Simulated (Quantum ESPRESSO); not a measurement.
# How the atoms of MgS vibrate

MgS in the hexagonal space group P6₃mc. The arrows show how the atoms move in two of the vibrations at the zone centre; half a period later all arrows turn round. Modes computed with LDA in Quantum ESPRESSO, at the computed lattice constants.

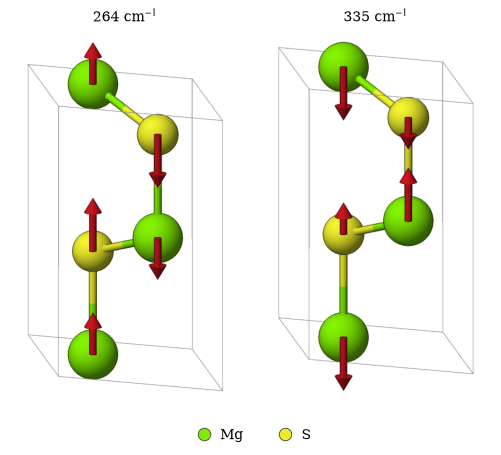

The mode at 264 cm⁻¹: S has 68 % of the kinetic energy. It absorbs no infrared light. The mode at 335 cm⁻¹: Mg has 68 % of the kinetic energy. It absorbs no infrared light.

This is not the usual form of MgS, which has the space group Fm3̄m.

Measured cost of this study's runs, whether or not they are used above (LDA, MgS, 4 atoms, k-mesh 6×6×4, cutoff 45 Ry), on shared hosts:

| program | run | hardware | wall time |
| --- | --- | --- | --- |
| Quantum ESPRESSO's pw.x | SCF | 4 MPI ranks of Arm Neoverse V1 | 14 s |
| Quantum ESPRESSO's ph.x | phonons by linear response | 4 MPI ranks of Arm Neoverse V1 | 6.2 min |
| Quantum ESPRESSO's dynmat.x | zone-centre modes, IR and Raman | 1 thread of Arm Neoverse V1 | 0.45 s |

Each time is that of one step. Some steps read the files of earlier runs, which need not all be listed here.

[This study's Quantum ESPRESSO runs used version 7.5.]
